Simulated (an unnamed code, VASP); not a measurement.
# Cross-check of AlP between VASP and the unnamed code

One calculation is typed for both programs; each brings its own data sets and cutoff. How far apart do they land?

Program: the unnamed code. Level of theory: plane waves, with VASP 6.6.1 beside it; single point at PBEsol. Results are calculated unless marked as measured.

### Step 1. Starting point

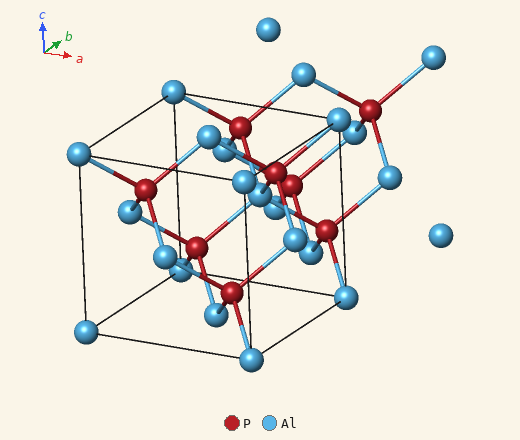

The starting structure, seen slightly off an axis (phosphorus red, aluminium blue). 1×2×1 cells are drawn. This picture shows the conventional cell, with its axes. Bonds to atoms that aren't drawn are left out. Some periodic images of atoms are drawn too.

As a file:

```xyz
2
Lattice="0.0000 2.7365 2.7365 2.7365 0.0000 2.7365 2.7365 2.7365 0.0000" Properties=species:S:1:pos:R:3 pbc="T T T"
P     1.3682    1.3682    1.3682
Al    0.0000    0.0000    0.0000
```

### Step 2. VASP: single point, PBEsol

With cell and atoms fixed, the geometry can't cause a difference; cores, projectors, grids and the points listed under the comparison can.

Lines of VASP's logs that name or quote its potential files are left out.

Input file INCAR:

```
SYSTEM = AlP
PREC = Accurate
ENCUT = 400
EDIFF = 1E-05
NELM = 100
ISMEAR = 0
SIGMA = 0.05
LREAL = .FALSE.
ALGO = Normal
GGA = PS
NBANDS = 10
LORBIT = 11
LWAVE = .FALSE.
LCHARG = .FALSE.
KPAR = 8
```

Input file POSCAR:

```
AlP
1.0
    0.0000000000      2.7364837130      2.7364837130
    2.7364837130      0.0000000000      2.7364837130
    2.7364837130      2.7364837130      0.0000000000
P Al
1 1
Direct
    0.2500000000      0.2500000000      0.2500000000
    0.0000000000      0.0000000000      0.0000000000
```

Input file KPOINTS:

```
Automatic mesh
0
Gamma
10 10 10
0 0 0
```

PAW data sets: P and Al (PBE family, release 64).

Launch:

```console
mpirun -np 8 vasp_std
```

Numbers of over 12 decimals in the logs are rounded to 6 here.

Log:

```text
[banner, memory and clock lines left out]
running    8 mpi-ranks, on    1 nodes
 distrk:  each k-point on    1 cores,    8 groups
 distr:  one band on    1 cores,    1 groups

 POSCAR found type information on POSCAR P Al
 POSCAR found :  2 types and       2 ions
|                                                                             |
|           W    W    AA    RRRRR   N    N  II  N    N   GGGG   !!!           |
|           W    W   A  A   R    R  NN   N  II  NN   N  G    G  !!!           |
|           W    W  A    A  R    R  N N  N  II  N N  N  G       !!!           |
|           W WW W  AAAAAA  RRRRR   N  N N  II  N  N N  G  GGG   !            |
|           WW  WW  A    A  R   R   N   NN  II  N   NN  G    G                |
|           W    W  A    A  R    R  N    N  II  N    N   GGGG   !!!           |
|                                                                             |
|     For optimal performance we recommend to set                             |
|       NCORE = 2 up to number-of-cores-per-socket                            |
|     NCORE specifies how many cores store one orbital (NPAR=cpu/NCORE).      |
|     This setting can greatly improve the performance of VASP for DFT.       |
|     The default, NCORE=1 might be grossly inefficient on modern             |
|     multi-core architectures or massively parallel machines. Do your        |
|     Unfortunately you need to use the default for GW and RPA                |
|     calculations (for HF NCORE is supported but not extensively tested      |
|     yet).                                                                   |
|                                                                             |

|                                                                             |
|               ----> ADVICE to this user running VASP <----                  |
|                                                                             |
|     You enforced a specific xc type in the INCAR file but a different       |
|     [... a line on the potential file left out ...]
|     I HOPE YOU KNOW WHAT YOU ARE DOING!                                     |
|                                                                             |

 LDA part: xc-table for (Slater+PW92), standard interpolation
 POSCAR, INCAR and KPOINTS ok, starting setup
 FFT: planning ... GRIDC
 FFT: planning ... GRID_SOFT
 FFT: planning ... GRID
 WAVECAR not read
 entering main loop
       N       E                     dE             d eps       ncg     rms          rms(c)
DAV:   1     0.755007305917E+01    0.75501E+01   -0.26717E+03   956   0.480E+02
DAV:   2    -0.106802039430E+02   -0.18230E+02   -0.17475E+02  1212   0.839E+01
DAV:   3    -0.113555680497E+02   -0.67536E+00   -0.67435E+00  1198   0.161E+01
DAV:   4    -0.113605124340E+02   -0.49444E-02   -0.49440E-02  1138   0.165E+00
DAV:   5    -0.113605875122E+02   -0.75078E-04   -0.75078E-04  1172   0.187E-01    0.435E+00
DAV:   6    -0.110512596198E+02    0.30933E+00   -0.60567E-01  1054   0.307E+00    0.268E+00
DAV:   7    -0.109982404628E+02    0.53019E-01   -0.21028E-01  1152   0.195E+00    0.128E+00
DAV:   8    -0.109956843280E+02    0.25561E-02   -0.14204E-02  1044   0.601E-01    0.173E-01
DAV:   9    -0.109955894459E+02    0.94882E-04   -0.79956E-04  1046   0.158E-01    0.667E-02
DAV:  10    -0.109956435295E+02   -0.54084E-04   -0.78701E-05  1044   0.506E-02    0.887E-03
DAV:  11    -0.109956460241E+02   -0.24946E-05   -0.65994E-06   678   0.145E-02
   1 F= -.10995646E+02 E0= -.10995646E+02  d E =-.492491E-13
```

Hardware: 8 MPI ranks of Intel Xeon 6975P-C (Granite Rapids), shared host.

From OUTCAR (step 2):

```text
ion  position               nearest neighbor table
   1  0.250  0.250  0.250-   2 2.37   2 2.37   2 2.37   2 2.37
   2  0.000  0.000  0.000-   1 2.37   1 2.37   1 2.37   1 2.37

  LATTYP: Found a face centered cubic cell.
 ALAT       =     5.4729674260

 Subroutine GETGRP returns: Found 24 space group operations
 (whereof 24 operations were pure point group operations)

The static configuration has the point symmetry T_d .

 Found     47 irreducible k-points:

   k-points           NKPTS =     47   k-points in BZ     NKDIM =     47   number of bands    NBANDS=     10

   dimension x,y,z NGX =    28 NGY =   28 NGZ =   28
   dimension x,y,z NGXF=    56 NGYF=   56 NGZF=   56

   ENCUT  =  400.0 eV  29.40 Ry    5.42 a.u.   6.31  6.31  6.31*2*pi/ulx,y,z

   NELECT =       8.0000    total number of electrons

 k-points in reciprocal lattice and weights: Automatic mesh
   0.00000000  0.00000000  0.00000000       0.001
   0.10000000  0.00000000  0.00000000       0.008
   0.20000000  0.00000000  0.00000000       0.008
   0.30000000  0.00000000  0.00000000       0.008
   0.40000000  0.00000000  0.00000000       0.008
   0.50000000  0.00000000  0.00000000       0.004
   0.10000000  0.10000000  0.00000000       0.006
   0.20000000  0.10000000  0.00000000       0.024
   0.30000000  0.10000000  0.00000000       0.024
[...]
-0.30000000  0.40000000  0.20000000       0.024
  -0.30000000  0.50000000  0.20000000       0.012

 average (electrostatic) potential at core
       1 -82.5903       2 -74.8522

 E-fermi :   4.6999

 k-point     1 :       0.0000    0.0000    0.0000
  band No.  band energies     occupation
      1      -7.0173      2.00000
      2       4.4694      2.00000
      3       4.4694      2.00000
      4       4.4694      2.00000
      5       7.6129      0.00000
      6       8.9726      0.00000
      7       8.9726      0.00000
      8       8.9726      0.00000
      9      13.2655      0.00000
    ...

 k-point     2 :       0.1000    0.0000    0.0000
  band No.  band energies     occupation
      1      -6.9066      2.00000
      2       3.5987      2.00000
      3       4.3701      2.00000
      4       4.3701      2.00000
      5       8.0330      0.00000
      6       9.1656      0.00000
      7       9.1656      0.00000
      8       9.2199      0.00000
      9      12.8871      0.00000
    ...

 k-point     3 :       0.2000    0.0000    0.0000
  band No.  band energies     occupation
      1      -6.5865      2.00000
      2       2.0509      2.00000
      3       4.1456      2.00000
      4       4.1456      2.00000
      5       7.8741      0.00000
      6       9.4999      0.00000
      7       9.4999      0.00000
      8      10.5179      0.00000
      9      12.5657      0.00000
    ...

  Total       -0.0182281     -0.0182281     -0.0182281      0.0000000      0.0000000      0.0000000
  in kB       -0.7125968     -0.7125968     -0.7125968      0.0000000      0.0000000      0.0000000
  external PRESSURE =      -0.7125968 kB  Pullay stress =       0.0000000 kB

  energy-cutoff  :      400.00
  volume of cell :       40.98
      direct lattice vectors                 reciprocal lattice vectors
     0.000000000  2.736483713  2.736483713    -0.182716235  0.182716235  0.182716235
     2.736483713  0.000000000  2.736483713     0.182716235 -0.182716235  0.182716235
     2.736483713  2.736483713  0.000000000     0.182716235  0.182716235 -0.182716235

 POSITION                                       TOTAL-FORCE (eV/Angst)
 -----------------------------------------------------------------------------------
      1.36824      1.36824      1.36824        -0.000000     -0.000000     -0.000000
      0.00000      0.00000      0.00000         0.000000      0.000000      0.000000
 -----------------------------------------------------------------------------------
    total drift:                               -0.000000     -0.000000     -0.000000

  FREE ENERGIE OF THE ION-ELECTRON SYSTEM (eV)
  ---------------------------------------------------
  free  energy   TOTEN  =       -10.9956460241 eV

  energy  without entropy=      -10.9956460241  energy(sigma->0) =      -10.99564602

 total charge
# of ion       s       p       d       tot
------------------------------------------
    1        1.009   1.579   0.000   2.588
    2        0.395   0.383   0.000   0.777
--------------------------------------------------
tot          1.403   1.962   0.000   3.365

[... 3 further parts left out ...]
```

The run ends at a pressure of -0.07 GPa.

### Step 3. The unnamed code: single point, PBEsol

The unnamed code runs on its default PAW (the set named soft_2) files.

The same cell, functional, mesh and smearing now go to the unnamed code, which takes its cutoff from its data sets.

Input file input.yaml:

```yaml
crystal:
  lattice:
    - [0.0, 2.736483713, 2.736483713]
    - [2.736483713, 0.0, 2.736483713]
    - [2.736483713, 2.736483713, 0.0]
  atoms:
    - { symbol: P, position: [0.25, 0.25, 0.25] }
    - { symbol: Al, position: [0.0, 0.0, 0.0] }
hamiltonian:
  xc: pbesol
  pseudopotentials: { kind: paw }
kpoints:
  mp_grid: { grid: [10, 10, 10] }
scf:
  occupations: { method: gaussian, width: 0.05 }
  n_extra_bands: 4
output:
  forces: true
  stress: true
  eigenvalues: true
```

Launch:

```console
dft run input.yaml --threads 2 --pin off --max-ram 4608MiB --backend cpu --events-out ev --progress --plain --runs-dir out
```

Log:

```text
scf.n_extra_bands = 4 over 4 filled bands (N_el = 8.0): the run solves 8 bands
Engine: dft, aarch64-unknown-linux-gnu
Pseudopotentials: kind: paw
Pseudopotential: P, paw, valence charge 5, recommended cutoff 420 eV (normal), P.paw
Pseudopotential: Al, paw, valence charge 3, recommended cutoff 420 eV (normal), Al.paw
Functional definition: PBEsol
  exchange = pbesol_x
  correlation = pbesol_c
Crystal: 2 atoms, lattice volume = 40.983 Å³
Basis set: ecut = 420 eV, 821 PW (Γ), exchange–correlation on 54×54×54 points (8 copies of the dense FFT grid, shifted against one another)
Bands: 8, of which v1, the nominal top of the filled ones, is band 4 counted from 1 (3 counted from 0)
Symmetry: 24 space group operations
Space group: F-43m (ITA 216), of the structure as read, at distance tolerance 3.4e-5 Å
k-points: 47 of 1000 (time reversal used)
Non-local potential: P, projectors of the file, l = 0: 2, l = 1: 2, l = 2: 2
Non-local potential: Al, projectors of the file, l = 0: 2, l = 1: 2, l = 2: 1
PAW form: soft (Blöchl's): semilocal exchange-correlation on the pseudo side does not see the compensation charge
PAW frozen core: P, regenerated for the run's functional, and the local potential with it (the file was generated under x = pbe(κ = 0.804, μ = 0.219515), c = pbe(β = 0.066725))
PAW frozen core: Al, regenerated for the run's functional, and the local potential with it (the file was generated under x = pbe(κ = 0.804, μ = 0.219515), c = pbe(β = 0.066725))
PAW one-centre angular grid: P, 110 points (default); XC on 64 Gauss nodes
PAW one-centre angular grid: Al, 110 points (default); XC on 64 Gauss nodes
Initial density: superposition of atomic densities (neutral atoms: chi_scale 0, normalization atom), corrected by the library's trained network
Initial wavefunctions: pseudopotential atomic-orbital guess
Functional: x = pbesol(κ = 0.804, μ = 0.123457), c = pbesol(β = 0.046)
SCF iter   1: F=—  HF=-1265.737998 eV  |F-HF|=—  |Δ(HF+E_count)|=         —  Δρ=3.63e-3  dr2=9.64e-3  ethr=1.77e-3  ⟨swp⟩=6.2  Hψ=3524  notcnv=0
preconditioner: auto → none  [insulator: Δε(μ)=1.397 eV  Ē_g=9.856 eV  σ=0.050 eV  W_gap=1.00  n_scr=8 (ndim 8)  ℏωp=16.4 eV  f_vac=0.000  D(μ)=0.00/eV (n_scr^D=0)  ε∞_Penn≈3.8]
SCF iter   2: F=—  HF=-1265.735390 eV  |F-HF|=—  |Δ(HF+E_count)|=   2.61e-3  Δρ=1.05e-3  dr2=4.62e-4  ethr=1.20e-4  ⟨swp⟩=2.7  Hψ=1005  notcnv=0
SCF iter   3: F=—  HF=-1265.735397 eV  |F-HF|=—  |Δ(HF+E_count)|=   6.98e-6  Δρ=3.98e-4  dr2=6.31e-5  ethr=5.78e-6  ⟨swp⟩=1.9  Hψ=472  notcnv=0
SCF iter   4: F=—  HF=-1265.735399 eV  |F-HF|=—  |Δ(HF+E_count)|=   1.52e-6  Δρ=5.72e-5  dr2=7.75e-7  ethr=7.89e-7  ⟨swp⟩=2.1  Hψ=549  notcnv=0
iter 5 did not close the SCF: its close was put off for the readings that it lacked (scf_convergence_deferred on its scf_iter line)
SCF iter   5: F=-1265.735399 eV  HF=-1265.735399 eV  |F-HF|=1.70e-10  |Δ(HF+E_count)|=   4.62e-7  Δρ=2.80e-6  dr2=4.50e-9  ethr=9.69e-9  ⟨swp⟩=2.5  Hψ=559  notcnv=0
SCF iter   6: F=-1265.735399 eV  HF=-1265.735399 eV  |F-HF|=3.68e-11  |Δ(HF+E_count)|=   2.09e-9  Δρ=5.62e-7  dr2=1.30e-10  ethr=5.63e-11  ⟨swp⟩=3.6  Hψ=2140  notcnv=0
SCF 1 converged in 6 iterations: F = -1265.735399 eV  dr2 = 1.30e-10
  greatest PAW one-centre occupation: 0.778 electrons in one spin orbital (limit 2), on the P atom at site 0 (counted from 0), in its partial waves of l = 0
SCF converged after 6 iterations
Free energy (F): -1265.735399 eV
Harris-Foulkes:  -1265.735399 eV  (|F-HF|=3.68e-11)
Internal energy: -1265.735399 eV  (E = F + TS)
E sigma→0 (E₀):  -1265.735399 eV
Fermi energy:    5.650895 eV
--- Per-component energies (eV) ---
  E_band       = 3.821038
  E_kinetic    = 93.449065
  E_local      = -82.573948  (includes V_loc(G=0)·N_el)
  E_nonlocal   = 44.845861
  E_hartree    = 24.715030
  E_xc         = -100.455054
  E_vxc        = -89.904443  (∫ρ·V_xc dr)
  E_paw        = -1009.061652  (= ΣΔE_a)
  E_vpaw       = -11.425472  (= ΣTr[D̂ρ^β])
  E_aug_tail   = 0.000001  (compensation charges beyond the density's cutoff)
  E_ewald      = -236.719938
  E_core_change = 0.065235  (= ΣΔE_core)
  E_smearing   = -0.000000  (= −TS)
  E_closure    = 0.000000  (closes the sum)
  Σ components = -1265.735399   (vs F -1265.735399, Δ=0.00e0)
--- Forces (eV/Å), atoms counted from 1 ---
  atom   1  P     -0.00000000     0.00000000    -0.00000000
  atom   2  Al     0.00000000    -0.00000000     0.00000000
  max |Σ_I F_I| component: 1.85e-17 eV/Å
--- Stress (GPa, compression-positive) ---
       -0.120720       0.000000      -0.000000
        0.000000      -0.120720       0.000000
       -0.000000       0.000000      -0.120720
  P = ⅓ Tr σ = -0.1207 GPa (-1.207 kbar)
--- Band table (eV; the first three rows and the last of 47) ---
  k-point 0: bands = ["-6.5580", "4.9231", "4.9231", "4.9231", "8.0607", "9.4179", "9.4179", "9.4179"]
  k-point 1: bands = ["-6.4474", "4.0529", "4.8240", "4.8240", "8.4812", "9.6102", "9.6102", "9.6653"]
  k-point 2: bands = ["-6.1277", "2.5063", "4.5999", "4.5999", "8.3228", "9.9433", "9.9433", "10.9638"]
  k-point 46: bands = ["-4.1737", "-0.0457", "1.8346", "2.1436", "8.6671", "9.7950", "11.7522", "12.0202"]
```

Run time: 1.9 s. Hardware: 2 threads of Arm Neoverse N1, shared host; peak memory 0.29 GiB; 3.3 s of CPU time.

The run ends at a pressure of -0.12 GPa.

### Step 4. Differences

Known differences besides the PAW data sets themselves: the cutoff is 420 eV in the unnamed code and 400 eV in VASP; the unnamed code makes its cores anew for this functional, VASP keeps those of its PBE data sets; VASP leaves aspherical gradient terms in its spheres out (LASPH is not set), the unnamed code keeps them. Total energies have different zeros and are not compared.

The two programs side by side:

| quantity | unnamed code | VASP | difference |
| --- | --- | --- | --- |
| pressure (GPa) | -0.12 | -0.07 | -0.05 |
| gap on the k mesh (eV) | 1.456 | 1.453 | +0.003 |

The unnamed code's pressure holds a Pulay correction of 0.03 GPa; VASP's holds none.

### Step 5. What moves the difference

An all-electron run, which needs no data sets, serves as referee.

```
                              run  difference in gap on the k mesh (eV)
                         as above                                0.0026
The unnamed code's all-electron LAPW method                                0.0027
```

The further unnamed-code run took 10 s on 2 threads of Arm Neoverse N1, shared host.

### Step 6. Results

```yaml
difference_in_gap_on_the_k_mesh_single_point_pbesol: 0.0026 eV
```

In words: The difference in gap on the k mesh is 0.0026 eV (single point, PBEsol), within the 0.08 eV picked in this series as the mark of a large difference. For single point, PBEsol: no further run halves the difference in gap on the k mesh; only the unnamed code's side was varied. The all-electron run, which needs no data set, lies 0.0027 eV from VASP and 1.0e-4 eV from the unnamed code's PAW result, so it sides with the unnamed code. Differences of this kind measure data sets and numerical settings, not the functional's error against experiment.

[Lines on the potential files, build, host, timing and source positions are cut from VASP's logs without a mark.]

[Logs are printed without paths, hosts, clocks, repeated set-up lines and the standing remarks that a program may print on its own settings, such as how far it seeks lower states.]

[Hosts, paths, dates, database ids (printed as entryN), source tags and the programs' standing remarks are cut or masked in the printed files.]
